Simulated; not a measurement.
# Bands by layer and vacuum level of trilayer MgCl2, part 2 of 2

Wanted: the bands by layer, the work function or ionisation potential, and valence spectra of trilayer MgCl2.

DFT, PBEsol, plane-wave PAW, default files, scalar-relativistic.

So far: Set-up; Layer-resolved bands, DOS and potential.

## Step 2: Layer-resolved bands, DOS and potential (continued)

From the valence-band maximum. Table of planar mean, electrostatic potential by z:

| z (Å) | planar mean, electrostatic potential (eV) |
| --- | --- |
| 0.0 | 7.93 |
| 2.5 | 7.93 |
| 5.0 | 7.93 |
| 7.5 | 7.91 |
| 10.0 | 3.37 |
| 12.5 | 4.33 |
| 15.0 | -0.314 |
| 17.5 | 4.75 |
| 20.0 | -2.80 |
| 22.5 | 7.60 |
| 25.0 | 7.93 |
| 27.5 | 7.93 |
| 30.0 | 7.93 |

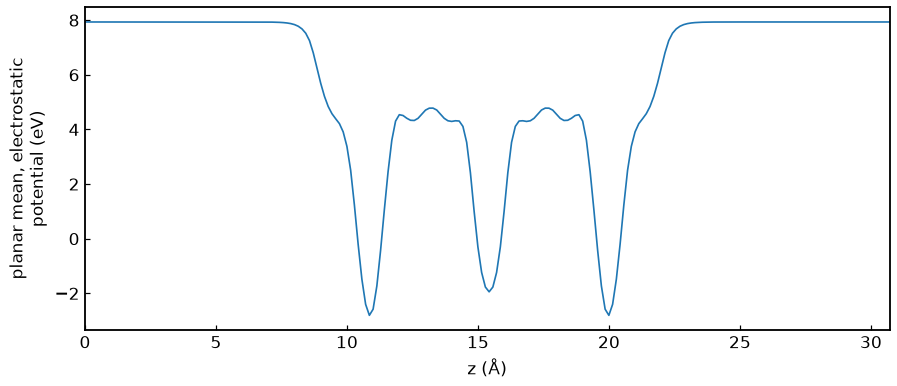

Planar mean, electrostatic potential against z.

The intensity has structure finer than the step of the table below, so its rows give means over 2 eV, whole bins alone (the curve runs from -15.4 to 1.46 eV). Peaks (eV: height): Cl K-beta -0.6: 100.0; Cl K-beta, E along x -0.8: 96.6; Cl K-beta, E along y -0.7: 93.7; Cl K-beta, E along z -0.5: 117; Cl L2,3 -12.7: 99.9.

Shapes are the site's partial DOS without matrix elements, which overweights lines from ligand s bands. The intensity by emission energy less the core level's binding energy, zero at the valence-band maximum; means over each step; values in % of the unpolarised maximum:

```csv
emission energy less the core level's binding energy (eV),Cl K-beta,"Cl K-beta, E along x","Cl K-beta, E along y","Cl K-beta, E along z","Cl L2,3","Mg L2,3"
-14,0.246,0.235,0.217,0.286,23.7,23.3
-12,0.330,0.310,0.304,0.377,37.7,19.0
-10,0.424,0.428,0.422,0.423,1.44,0.735
-8,0.745,0.756,0.743,0.737,0.447,0.321
-6,1.79,1.81,1.76,1.80,0.223,0.433
-4,13.8,13.6,12.5,15.3,0.430,38.8
-2,55.1,60.6,60.5,44.3,0.563,29.3
0,55.6,49.9,51.8,65.0,0.184,3.16
```

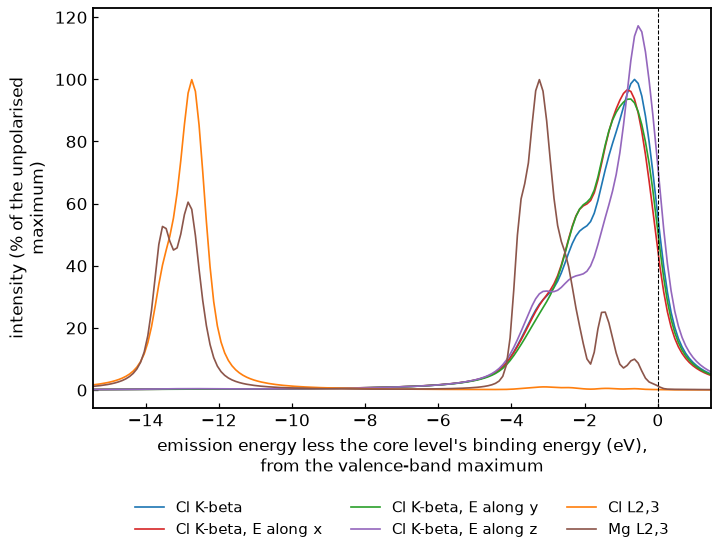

Intensity, plotted against emission energy less the core level's binding energy.

Sums over each group's atoms; left-over states aren't shared out by site. Site centres, by row:

| group | element | shell | occupied states | centre of occupied part (eV) | centre up to the window's top (eV) |
| --- | --- | --- | --- | --- | --- |
| layer 1 | Cl | 3s | 1.939 | -12.33 | -11.83 |
| layer 1 | Cl | 3p | 5.743 | -0.9405 | -0.6915 |
| layer 2 | Mg | 3s | 0.9193 | -6.617 | 3.308 |
| layer 2 | Cl | 3s | 3.846 | -12.68 | -12.01 |
| layer 2 | Cl | 3p | 11.58 | -1.203 | -1 |
| layer 3 | Cl | 3s | 1.926 | -13.18 | -12.51 |
| layer 3 | Cl | 3p | 5.76 | -1.832 | -1.588 |
| middle | Mg | 3s | 0.9294 | -7.26 | 3.119 |
| middle | Cl | 3s | 3.833 | -12.59 | -11.89 |
| middle | Cl | 3p | 11.62 | -1.122 | -0.953 |
| other layers | Cl | 3s | 11.58 | -12.8 | -12.19 |
| other layers | Cl | 3p | 34.59 | -1.403 | -1.169 |
| other layers | Mg | 3s | 0.9193 | -6.617 | 3.308 |

Broadened DOS, unweighted empty DOS against E, zero at the valence-band maximum; read off at these points:

```csv
E (eV),"broadened DOS, unweighted empty DOS (states/eV/cell)"
4.0,7.5e-5
4.5,0.0396
5.0,0.744
5.5,2.72
6.0,4.76
6.5,6.17
7.0,9.48
7.5,16.8
8.0,18.2
8.5,23.2
```

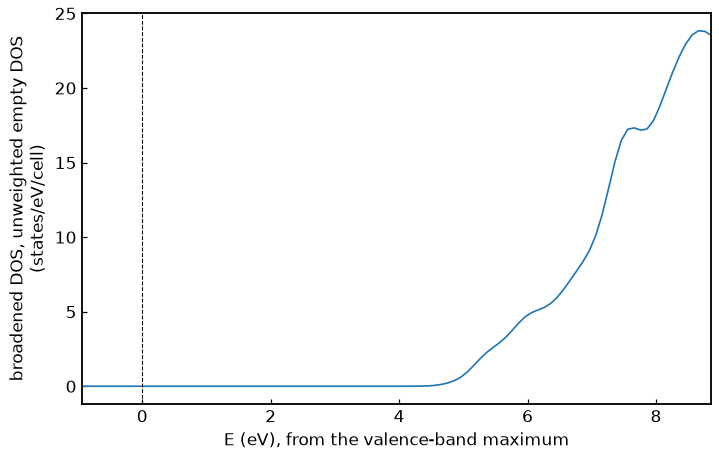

Broadened DOS, unweighted empty DOS, plotted against E.

The spectra weight each projected shell by its atomic cross section (Dirac–Hartree–Slater) and angular factor, for unpolarised light with the analyser at 90° from the beam. Broadening, on top of any smearing of the DOS itself: a Gaussian of 0.35 eV and a Lorentzian of 0.1 eV plus 0.03 times the binding energy (full widths), Fermi edge at 300 K. Each atom is damped by exp[−depth/(λ cos θ)], θ = 30° from the normal, λ from the universal curve. Curves are cut 10 eV under the photon energy, above any shell that the free atom's threshold puts out of reach, or at the lower edge of the window: 11.2 eV at 21.2 eV, 15.5 eV at 150 eV, 15.5 eV at 1486.7 eV and 15.5 eV at 5414.7 eV. A star in tables and legends marks shells that hold the states left over by the projection (0.8 % of the filled ones), a stand-in for orbitals that the files don't project on. Dipole terms alone, which is rough above 3 keV; no background, satellites or final-state effects.

Share of each shell in the spectrum's area (%), by photon energy:

```csv
shell,21.2 eV,150 eV,1486.7 eV,5414.7 eV
Cl 3s,0.0,23.9,55.2,80.8
Cl 3p,99.9,75.4,43.8,18.1
```

Cross sections used, in Mb an electron:

| shell | 21.2 eV | 150 eV | 1486.7 eV | 5414.7 eV |
| --- | --- | --- | --- | --- |
| Cl 3s | - | 0.079 | 0.0012 | 5.8e-5 |
| Cl 3p | 2.7 | 0.088 | 3.8e-4 | 5.6e-6 |

Regions along c: top from 18.9 to 25.5 Å, middle from 12.9 to 18.0 Å.

The largest force component on a free atom is 0.039 eV/Å, a little over the usual target of 0.03 eV/Å.

## Step 3: What came out

```yaml
ionisation_potential: 7.93 eV
electron_affinity_kohn_sham: 2.99 eV
```

**Reading.** The valence top of trilayer MgCl2 lies 7.93 eV below the vacuum and the lowest empty level 2.99 eV. At 21.2 eV the valence spectrum has its highest listed peaks within 10.8 eV at 0.6 eV (Cl 3p) and 2.2 eV (Cl 3p). At 1486.7 eV the valence spectrum has its highest listed peaks within 13 eV at 0.6 eV (Cl 3p) and 12.7 eV (Cl 3s). The shell named is the one with most of the intensity, cross sections included, not always the one with most states there. In the main run, from 1486.7 eV towards hard X-rays the Cl 3s share grows by 26 points, as its cross section falls more slowly with photon energy than those of the shells it gains on. The structure comes from a computed Materials Project entry, not from a measurement. The in-plane lattice is the parent's, not this functional's own, and band edges are sensitive to such strain. The spectra rest on a 4×4×1 mesh, so closely spaced maxima can be ripples of the mesh. The affinity uses the Kohn–Sham gap, which is too small, so the true affinity is lower and the true ionisation potential usually higher.

The run (SCF, states at listed k-points and DOS, PBEsol, MgCl2, 18 atoms, k-mesh 4×4×1, cutoff 420 eV) took 89 s on 8 threads of Arm Neoverse V1, shared host.

[Logs are printed without paths, hosts, clocks, repeated set-up lines and the standing remarks that a program may print on its own settings, such as how far it seeks lower states.]

[Hosts, paths, dates, database ids (printed as entryN), source tags and the programs' standing remarks are cut or masked in the printed files.]

[Maps of the electrostatic potential energy from the program leave out the sawtooth potential of an applied field or a dipole correction, so their vacuum need not be flat; work functions include it.]
